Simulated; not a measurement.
# ZnP2O6 (C2/c): P_i (4-fold void), q = +3

Aim: the structure, spin and electronic states of P_i (4-fold void) in ZnP2O6 (C2/c) with charge +3. The model is a cell of 72 host atoms with 1 P put in.

Main program and level: unnamed code; plane-wave PAW DFT, PBEsol; relaxation and single points of a defect supercell at fixed charge in a uniform background.

## (1) Starting point

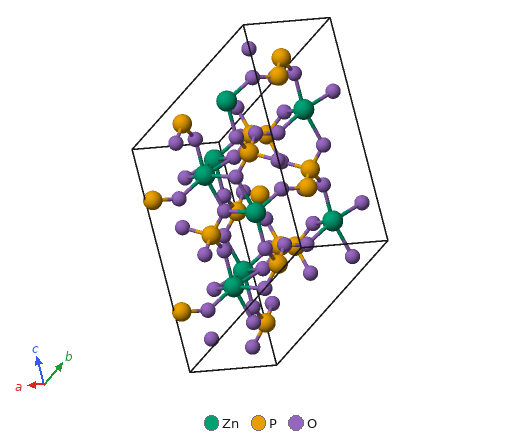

Start, viewed slightly off an axis; zinc teal, phosphorus orange, oxygen purple. Bonds to atoms that aren't drawn are left out.

The cell holds 73 atoms: 8 Zn, 17 P and 48 O. Cell: a = 10.196 Å, b = 9.464 Å, c = 13.214 Å, α = 50.2°, β = 61.9°, γ = 84.4°. It derives from ZnP2O6 (space group C2/c). Nearest the centre at fractional (0.968, 0.282, 0.218): P73 at 0.00 Å, O59 at 2.28 Å, O63 at 2.28 Å, O37 at 2.29 Å, O35 at 2.29 Å, O41 at 2.57 Å, O47 at 2.57 Å, P19 at 2.82 Å. The cell carries charge +3.

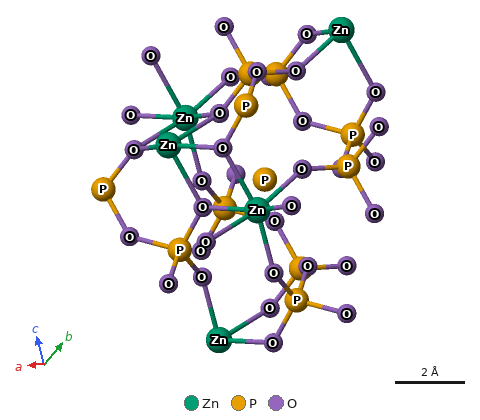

The atoms within 5 Å of the centre.

Known beforehand: the electronic dielectric constant, (2.92, 3.00, 2.95), and the static one, principal values (6.01, 7.97, 7.97), from a response run on this crystal (DFPT, PBEsol) at that run's own cell.

The cell's shortest repeat is 9.5 Å.

## (2) Relaxation, PBEsol

Random displacements of about 0.05 Å break the site symmetry at the start, so that the relaxation can reach a distorted minimum if there is one. Forces are taken at one point at (¼, ¼, ¼). The cell holds 3 electrons fewer than the neutral one, with a uniform background that keeps it neutral on the whole.

Input file qp3.relax/input.yaml:

```yaml
crystal:
  lattice:
    - [-1.57311874, 8.8895514, 4.73855652]
    - [8.20324935, 0.0, 4.72032161]
    - [9.77636809, 8.8895514, -0.01823491]
  atoms:
    - { symbol: Zn, position: [0.18413438, 0.06586562, 0.43413438] }
    - { symbol: Zn, position: [0.18413438, 0.06586562, 0.93413438] }
    - { symbol: Zn, position: [0.68413438, 0.56586562, 0.43413438] }
    - { symbol: Zn, position: [0.68413438, 0.56586562, 0.93413438] }
    - { symbol: Zn, position: [0.31586562, 0.43413438, 0.06586562] }
    - { symbol: Zn, position: [0.31586562, 0.43413438, 0.56586562] }
    - { symbol: Zn, position: [0.81586562, 0.93413438, 0.06586562] }
    - { symbol: Zn, position: [0.81586562, 0.93413438, 0.56586562] }
    - { symbol: P, position: [0.21996011, 0.02428815, 0.18996191] }
    - { symbol: P, position: [0.21996011, 0.02428815, 0.68996191] }
    - { symbol: P, position: [0.71996011, 0.52428815, 0.18996191] }
    - { symbol: P, position: [0.71996011, 0.52428815, 0.68996191] }
    - { symbol: P, position: [0.43996191, 0.81578983, 0.46996011] }
    - { symbol: P, position: [0.43996191, 0.81578983, 0.96996011] }
    - { symbol: P, position: [0.93996191, 0.31578983, 0.46996011] }
    - { symbol: P, position: [0.93996191, 0.31578983, 0.96996011] }
    - { symbol: P, position: [0.28003989, 0.47571185, 0.31003809] }
    - { symbol: P, position: [0.28003989, 0.47571185, 0.81003809] }
    - { symbol: P, position: [0.78003989, 0.97571185, 0.31003809] }
    - { symbol: P, position: [0.78003989, 0.97571185, 0.81003809] }
    - { symbol: P, position: [0.06003809, 0.68421017, 0.03003989] }
    - { symbol: P, position: [0.06003809, 0.68421017, 0.53003989] }
    - { symbol: P, position: [0.56003809, 0.18421017, 0.03003989] }
    - { symbol: P, position: [0.56003809, 0.18421017, 0.53003989] }
    - { symbol: O, position: [0.14922366, 0.04332041, 0.10707652] }
    - { symbol: O, position: [0.14922366, 0.04332041, 0.60707652] }
    - { symbol: O, position: [0.64922366, 0.54332041, 0.10707652] }
    - { symbol: O, position: [0.64922366, 0.54332041, 0.60707652] }
    - { symbol: O, position: [0.35707652, 0.9503794, 0.39922366] }
    - { symbol: O, position: [0.35707652, 0.9503794, 0.89922366] }
    - { symbol: O, position: [0.85707652, 0.4503794, 0.39922366] }
    - { symbol: O, position: [0.85707652, 0.4503794, 0.89922366] }
    - { symbol: O, position: [0.35077634, 0.45667959, 0.39292348] }
    - { symbol: O, position: [0.35077634, 0.45667959, 0.89292348] }
    - { symbol: O, position: [0.85077634, 0.95667959, 0.39292348] }
    - { symbol: O, position: [0.85077634, 0.95667959, 0.89292348] }
    - { symbol: O, position: [0.14292348, 0.5496206, 0.10077634] }
    - { symbol: O, position: [0.14292348, 0.5496206, 0.60077634] }
    - { symbol: O, position: [0.64292348, 0.0496206, 0.10077634] }
    - { symbol: O, position: [0.64292348, 0.0496206, 0.60077634] }
    - { symbol: O, position: [0.19737733, 0.1471282, 0.22947686] }
    - { symbol: O, position: [0.19737733, 0.1471282, 0.72947686] }
    - { symbol: O, position: [0.69737733, 0.6471282, 0.22947686] }
    - { symbol: O, position: [0.69737733, 0.6471282, 0.72947686] }
    - { symbol: O, position: [0.47947686, 0.67601761, 0.44737733] }
    - { symbol: O, position: [0.47947686, 0.67601761, 0.94737733] }
    - { symbol: O, position: [0.97947686, 0.17601761, 0.44737733] }
    - { symbol: O, position: [0.97947686, 0.17601761, 0.94737733] }
    - { symbol: O, position: [0.09663667, 0.44198597, 0.40989305] }
    - { symbol: O, position: [0.09663667, 0.44198597, 0.90989305] }
    - { symbol: O, position: [0.59663667, 0.94198597, 0.40989305] }
    - { symbol: O, position: [0.59663667, 0.94198597, 0.90989305] }
    - { symbol: O, position: [0.15989305, 0.80148431, 0.34663667] }
    - { symbol: O, position: [0.15989305, 0.80148431, 0.84663667] }
    - { symbol: O, position: [0.65989305, 0.30148431, 0.34663667] }
    - { symbol: O, position: [0.65989305, 0.30148431, 0.84663667] }
    - { symbol: O, position: [0.40336333, 0.05801403, 0.09010695] }
    - { symbol: O, position: [0.40336333, 0.05801403, 0.59010695] }
    - { symbol: O, position: [0.90336333, 0.55801403, 0.09010695] }
    - { symbol: O, position: [0.90336333, 0.55801403, 0.59010695] }
    - { symbol: O, position: [0.34010695, 0.69851569, 0.15336333] }
    - { symbol: O, position: [0.34010695, 0.69851569, 0.65336333] }
    - { symbol: O, position: [0.84010695, 0.19851569, 0.15336333] }
    - { symbol: O, position: [0.84010695, 0.19851569, 0.65336333] }
    - { symbol: O, position: [0.02052314, 0.82398239, 0.05262267] }
    - { symbol: O, position: [0.02052314, 0.82398239, 0.55262267] }
    - { symbol: O, position: [0.52052314, 0.32398239, 0.05262267] }
    - { symbol: O, position: [0.52052314, 0.32398239, 0.55262267] }
    - { symbol: O, position: [0.30262267, 0.3528718, 0.27052314] }
    - { symbol: O, position: [0.30262267, 0.3528718, 0.77052314] }
    - { symbol: O, position: [0.80262267, 0.8528718, 0.27052314] }
    - { symbol: O, position: [0.80262267, 0.8528718, 0.77052314] }
    - { symbol: P, position: [0.968488, 0.281512, 0.218488] }
  host:
    repeats: [1, 1, 1]
    atoms:
      - { symbol: Zn, position: [0.18413438, 0.06586562, 0.43413438] }
      - { symbol: Zn, position: [0.18413438, 0.06586562, 0.93413438] }
      # ... 70 more atoms of the perfect host
total_charge: 3
basis:
  ecutwfc: 420
  xc_grid: 2
hamiltonian:
  xc: pbesol
kpoints:
  mp_grid: { grid: [1, 1, 1], shift: [0.25, 0.25, 0.25] }
scf:
  occupations: { method: fixed }
  max_iter: 60
output:
  forces: true
  charged_corrections:
    epsilon: [2.92, 3.0, 2.95]
    static_epsilon: [[6.07, 0.0, -0.33], [0.0, 7.97, 0.0], [-0.33, 0.0, 7.91]]
    defect_position: [0.968488, 0.281512, 0.218488]
relax:
  f_tol: 0.02
  max_steps: 80
  random_displacement: { amplitude: 0.05, seed: 4566 }
checkpoint:
  write: "../qp3.relax.run"
  compress: false
  write_wavefunctions: true
  write_every: 100000
```

On the command line:

```bash
$ dft run input.yaml --threads 4 --pin off --max-ram 7536MiB --backend cpu --events-out ev --progress --plain --runs-dir out
```

Numbers of over 12 decimals in the logs are rounded to 6 here.

Log:

```text
[... repeated set-up lines and file paths are left out, and long positions are rounded to six places ...]
Engine: dft, aarch64-unknown-linux-gnu
Pseudopotentials: kind: paw
Pseudopotential: Zn, paw, valence charge 12, recommended cutoff 420 eV (normal), Zn.paw
Pseudopotential: P, paw, valence charge 5, recommended cutoff 420 eV (normal), P.paw
Pseudopotential: O, paw, valence charge 6, recommended cutoff 420 eV (normal), O.paw
Functional definition: PBEsol
  exchange = pbesol_x
  correlation = pbesol_c
Crystal: 73 atoms, lattice volume = 823.122 Å³
Basis set: ecut = 420 eV, 16069 PW (Γ), exchange–correlation on 144×128×180 points (8 copies of the dense FFT grid, shifted against one another)
Bands: 306, of which v1, the nominal top of the filled ones, is band 233 counted from 1 (232 counted from 0)
Symmetry: 1 space group operations
k-points: 1
Non-local potential: Zn, projectors of the file, l = 0: 2, l = 1: 2, l = 2: 3, l = 3: 1
Non-local potential: P, projectors of the file, l = 0: 2, l = 1: 2, l = 2: 2
Non-local potential: O, projectors of the file, l = 0: 2, l = 1: 2, l = 2: 1
PAW form: soft (Blöchl's): semilocal exchange-correlation on the pseudo side does not see the compensation charge
PAW frozen core: Zn, regenerated for the run's functional, and the local potential with it (the file was generated under x = pbe(κ = 0.804, μ = 0.219515), c = pbe(β = 0.066725))
PAW frozen core: P, regenerated for the run's functional, and the local potential with it (the file was generated under x = pbe(κ = 0.804, μ = 0.219515), c = pbe(β = 0.066725))
PAW frozen core: O, regenerated for the run's functional, and the local potential with it (the file was generated under x = pbe(κ = 0.804, μ = 0.219515), c = pbe(β = 0.066725))
PAW one-centre angular grid: Zn, 590 points (default); XC on 64 Gauss nodes
PAW one-centre angular grid: P, 110 points (default); XC on 64 Gauss nodes
PAW one-centre angular grid: O, 110 points (default); XC on 64 Gauss nodes
Initial density: superposition of atomic densities (neutral atoms scaled as one to the charged cell's electrons: chi_scale 0, normalization atom), corrected by the library's trained network
Initial wavefunctions: pseudopotential atomic-orbital guess
Functional: x = pbesol(κ = 0.804, μ = 0.123457), c = pbesol(β = 0.046)
SCF iter   1: F=—  HF=-65789.101091 eV  |F-HF|=—  |Δ(HF+E_count)|=         —  Δρ=2.15e-2  dr2=1.08e1  ethr=1.77e-3  ⟨swp⟩=5.0  Hψ=1074  notcnv=0  defer=70
preconditioner: auto → Resta (q_TF=auto, 2.481 Å⁻¹)  ε∞=4.1  [insulator: Δε(μ)=2.308 eV  Ē_g=15.968 eV  n_scr=200 (ndim 8)  ℏωp=27.9 eV  f_vac=0.091  ε∞_Penn≈4.1]
SCF iter   2: F=—  HF=-65786.273820 eV  |F-HF|=—  |Δ(HF+E_count)|=    2.83e0  Δρ=9.19e-3  dr2=1.92e0  ethr=1.77e-3  ⟨swp⟩=4.0  Hψ=503  notcnv=0  defer=71
SCF iter   3: F=—  HF=-65787.292328 eV  |F-HF|=—  |Δ(HF+E_count)|=    1.02e0  Δρ=3.55e-2  dr2=2.21e1  ethr=4.11e-4  ⟨swp⟩=3.0  Hψ=428  notcnv=0  defer=71  recentre
SCF iter   4: F=—  HF=-65785.991352 eV  |F-HF|=—  |Δ(HF+E_count)|=    1.30e0  Δρ=1.82e-2  dr2=5.22e0  ethr=4.11e-4  ⟨swp⟩=3.0  Hψ=501  notcnv=0  defer=71
SCF iter   5: F=—  HF=-65786.087039 eV  |F-HF|=—  |Δ(HF+E_count)|=   9.57e-2  Δρ=9.14e-3  dr2=1.43e0  ethr=4.11e-4  ⟨swp⟩=3.0  Hψ=247  notcnv=0  defer=71
SCF iter   6: F=—  HF=-65786.004177 eV  |F-HF|=—  |Δ(HF+E_count)|=   8.29e-2  Δρ=7.29e-3  dr2=1.09e0  ethr=3.07e-4  ⟨swp⟩=2.0  Hψ=238  notcnv=0  defer=71
SCF iter   7: F=—  HF=-65785.909954 eV  |F-HF|=—  |Δ(HF+E_count)|=   9.42e-2  Δρ=4.76e-3  dr2=4.04e-1  ethr=2.34e-4  ⟨swp⟩=3.0  Hψ=309  notcnv=0  defer=71
SCF iter   8: F=—  HF=-65785.889944 eV  |F-HF|=—  |Δ(HF+E_count)|=   2.00e-2  Δρ=3.16e-3  dr2=1.99e-1  ethr=8.66e-5  ⟨swp⟩=2.0  Hψ=384  notcnv=0  defer=71
SCF iter   9: F=—  HF=-65785.892999 eV  |F-HF|=—  |Δ(HF+E_count)|=   3.05e-3  Δρ=7.74e-3  dr2=1.06e0  ethr=4.27e-5  ⟨swp⟩=3.0  Hψ=240  notcnv=0  defer=71  recentre
SCF iter  10: F=—  HF=-65785.887324 eV  |F-HF|=—  |Δ(HF+E_count)|=   5.67e-3  Δρ=3.41e-3  dr2=2.42e-1  ethr=4.27e-5  ⟨swp⟩=2.0  Hψ=309  notcnv=0  defer=71
SCF iter  11: F=—  HF=-65785.896254 eV  |F-HF|=—  |Δ(HF+E_count)|=   8.93e-3  Δρ=4.37e-3  dr2=4.13e-1  ethr=4.27e-5  ⟨swp⟩=2.0  Hψ=241  notcnv=0  defer=71
SCF iter  12: F=—  HF=-65785.900288 eV  |F-HF|=—  |Δ(HF+E_count)|=   4.03e-3  Δρ=9.57e-3  dr2=1.30e0  ethr=4.27e-5  ⟨swp⟩=2.0  Hψ=239  notcnv=0  defer=71  recentre
SCF iter  13: F=—  HF=-65785.887866 eV  |F-HF|=—  |Δ(HF+E_count)|=   1.24e-2  Δρ=3.71e-3  dr2=2.97e-1  ethr=4.27e-5  ⟨swp⟩=1.0  Hψ=314  notcnv=0  defer=71
SCF iter  14: F=—  HF=-65785.881666 eV  |F-HF|=—  |Δ(HF+E_count)|=   6.20e-3  Δρ=2.82e-3  dr2=1.68e-1  ethr=4.27e-5  ⟨swp⟩=1.0  Hψ=237  notcnv=0  defer=71
SCF iter  15: F=—  HF=-65785.877992 eV  |F-HF|=—  |Δ(HF+E_count)|=   3.67e-3  Δρ=1.40e-3  dr2=3.91e-2  ethr=3.60e-5  ⟨swp⟩=2.0  Hψ=240  notcnv=0  defer=71
SCF iter  16: F=—  HF=-65785.877450 eV  |F-HF|=—  |Δ(HF+E_count)|=   5.42e-4  Δρ=2.32e-3  dr2=8.73e-2  ethr=8.39e-6  ⟨swp⟩=2.0  Hψ=307  notcnv=0  defer=71
SCF iter  17: F=—  HF=-65785.876486 eV  |F-HF|=—  |Δ(HF+E_count)|=   9.65e-4  Δρ=4.79e-4  dr2=4.20e-3  ethr=8.39e-6  ⟨swp⟩=1.0  Hψ=237  notcnv=0  defer=71
[...]
relax step  13: F+E_penalty+E_count = -65794.09394203 eV  Δ(F+E_penalty+E_count) = +2.084e-2 eV  max|allowed force component| = 3.388e-1 eV/Å  Δτ_max = 0.1000 Å  (8 SCF iters, dr2 threshold 4.26e-6 eV, rejected (line search))
relax step  14: F+E_penalty+E_count = -65794.12234441 eV  Δ(F+E_penalty+E_count) = -7.566e-3 eV  max|allowed force component| = 6.751e-2 eV/Å  Δτ_max = 0.0359 Å  (9 SCF iters, accepted)
relax step  15: F+E_penalty+E_count = -65794.12311525 eV  Δ(F+E_penalty+E_count) = -7.708e-4 eV  max|allowed force component| = 5.773e-2 eV/Å  Δτ_max = 0.0060 Å  (6 SCF iters, dr2 threshold 1.18e-6 eV, accepted)
relax step  16: F+E_penalty+E_count = -65794.11428511 eV  Δ(F+E_penalty+E_count) = +8.830e-3 eV  max|allowed force component| = 1.007e-1 eV/Å  Δτ_max = 0.0748 Å  (8 SCF iters, dr2 threshold 8.64e-7 eV, rejected (line search))
relax step  17: F+E_penalty+E_count = -65794.12480782 eV  Δ(F+E_penalty+E_count) = -1.693e-3 eV  max|allowed force component| = 2.730e-2 eV/Å  Δτ_max = 0.0222 Å  (9 SCF iters, accepted)
relax step  18: F+E_penalty+E_count = -65794.11951511 eV  Δ(F+E_penalty+E_count) = +5.293e-3 eV  max|allowed force component| = 1.002e-1 eV/Å  Δτ_max = 0.0375 Å  (8 SCF iters, rejected (line search))
relax step  19: F+E_penalty+E_count = -65794.12551138 eV  Δ(F+E_penalty+E_count) = -7.036e-4 eV  max|allowed force component| = 2.536e-2 eV/Å  Δτ_max = 0.0159 Å  (8 SCF iters, accepted)
relax step  20: F+E_penalty+E_count = -65794.12547725 eV  Δ(F+E_penalty+E_count) = +3.414e-5 eV  max|allowed force component| = 2.332e-2 eV/Å  Δτ_max = 0.0188 Å  (7 SCF iters, rejected (line search))
[...]
relax step  21: F+E_penalty+E_count = -65794.12581676 eV  Δ(F+E_penalty+E_count) = -3.054e-4 eV  max|allowed force component| = 8.277e-3 eV/Å  Δτ_max = 0.0091 Å  (7 SCF iters, accepted)
NSCF: frozen V_eff on 1 k-points
the band table was solved once a step of the walk had ended and its energy, with any forces and stress, was formed, with the checks that follow a solve (1480 applications of the Hamiltonian). They found nothing against the state; [...]
SCF converged after 7 iterations
Free energy (F): -65794.125817 eV
Harris-Foulkes:  -65794.125817 eV  (|F-HF|=2.47e-9)
Internal energy: -65794.125817 eV  (E = F + TS)
E sigma→0 (E₀):  -65794.125817 eV
Fermi energy:    4.712539 eV
--- Per-component energies (eV) ---
  E_band       = -1066.955873
  E_kinetic    = 10821.780153
  E_local      = -37917.961197  (includes V_loc(G=0)·N_el)
  E_nonlocal   = 7828.496570
  E_hartree    = 14632.811113
  E_xc         = -5606.417708
  E_vxc        = -5923.405772  (∫ρ·V_xc dr)
  E_paw        = -31141.270321  (= ΣΔE_a)
  E_vpaw       = -5141.601487  (= ΣTr[D̂ρ^β])
  E_aug_tail   = 0.116829  (compensation charges beyond the density's cutoff)
  E_ewald      = -24420.537548
  E_core_change = 8.856292  (= ΣΔE_core)
  E_smearing   = -0.000000  (= −TS)
  E_closure    = -0.000000  (closes the sum)
  E_deformation_potential = 39.292601  (in the stress; not in F)
  Σ components = -65794.125817   (vs F -65794.125817, Δ=0.00e0)
--- Forces (eV/Å), atoms counted from 1 ---
  atom   1  Zn    -0.00372214     0.00187043    -0.00154997
  atom   2  Zn     0.00363550     0.00032464     0.00152421
  [... 16 atoms left out ...]
  atom  19  P     -0.00118100     0.00208159    -0.00088948
  [... 1 atom left out ...]
  atom  21  P      0.00129332    -0.00300806    -0.00258765
  [... 13 atoms left out ...]
  atom  35  O      0.00109251    -0.00088925     0.00069620
  [... 1 atom left out ...]
  atom  37  O     -0.00240350     0.00128235    -0.00139074
  [... 3 atoms left out ...]
  atom  41  O     -0.00042344    -0.00347131    -0.00043918
  [... 5 atoms left out ...]
  atom  47  O      0.00362336     0.00156876    -0.00026822
  [... 2 atoms left out ...]
  atom  50  O      0.00110460     0.00153817     0.00130029
  [... 8 atoms left out ...]
  atom  59  O     -0.00066418     0.00124519     0.00273878
  [... 3 atoms left out ...]
  atom  63  O     -0.00059621    -0.00190187     0.00073737
  [... 9 atoms left out ...]
  atom  73  P     -0.00500682     0.00354925    -0.00008751
  max |Σ_I F_I| component: 4.04e-5 eV/Å
--- Charged-cell corrections in eV (Makov–Payne, q = +3.000 e, ε = [[6.070, 0.000, -0.330], [0.000, 7.970, 0.000], [-0.330, 0.000, 7.910]]) ---
  F (periodic)     = -65794.125817  (uncorrected; the corrections below are reported, never added to it)
  E_corr1          = +2.714160  (monopole, q²α_M/2ε̄L, of the cell on which ε is isotropic)
  F Makov-Payne    = -65791.411657  (F + E_corr1; no measured alignment; for a localised charge, not one spread in a band: unchecked)
  no potential alignment in this run, which stands beside a crystal: run the host's input off dft write-host-input, and read the two finished runs by dft place-levels (neither reads a slab, a wire or a sheet, whose cell leaves a vacuum)
--- Band table (eV) ---
  k-point 0: bands = ["-17.3767", "-17.1714", "-17.1143", "-16.7486", [... 298 left out ...] "15.4759", "15.5477", "15.6568", "15.7355"]
--- Relaxed structure (21 steps of the walk, 15 accepted, 0 SCFs on fresh bases) ---
  F+E_penalty+E_count = -65794.12581676 eV   max|allowed force component| = 8.277e-3 eV/Å
  atoms:
    - { symbol: Zn, position: [0.199805, 0.045527, 0.452336] }
    - { symbol: Zn, position: [0.187321, 0.071871, 0.925033] }
    [... 16 atoms left out ...]
    - { symbol: P, position: [0.779168, 0.987477, 0.304203] }
    [... 1 atom left out ...]
    - { symbol: P, position: [0.063366, 0.692617, 0.024906] }
    [... 13 atoms left out ...]
    - { symbol: O, position: [0.862857, 0.999996, 0.377614] }
    [... 1 atom left out ...]
    - { symbol: O, position: [0.146553, 0.553046, 0.097454] }
    [... 3 atoms left out ...]
    - { symbol: O, position: [0.159091, 0.140586, 0.241412] }
    [... 5 atoms left out ...]
    - { symbol: O, position: [0.971646, 0.185524, 0.417704] }
    [... 2 atoms left out ...]
    - { symbol: O, position: [0.092997, 0.443466, 0.908689] }
    [... 8 atoms left out ...]
    - { symbol: O, position: [0.905505, 0.567617, 0.085043] }
    [... 3 atoms left out ...]
    - { symbol: O, position: [0.833144, 0.205223, 0.150099] }
    [... 9 atoms left out ...]
    - { symbol: P, position: [0.997249, 0.221203, 0.262604] }
```

Wall time 5 min (4 threads of Arm Neoverse V1, shared host); peak memory 1.7 GiB; 19 min of CPU time.

(Continued in part 2 of 2.)

[Logs are printed without paths, hosts, clocks, repeated set-up lines and the standing remarks that a program may print on its own settings, such as how far it seeks lower states.]

[Hosts, paths, dates, database ids (printed as entryN), source tags and the programs' standing remarks are cut or masked in the printed files.]

[A defect's name tells the site on which it was built; relaxed atoms can leave that site.]

[For some hosts the program warned that the k-mesh of the response run may be too coarse for force constants and the static dielectric constant; such warnings are not shown here.]
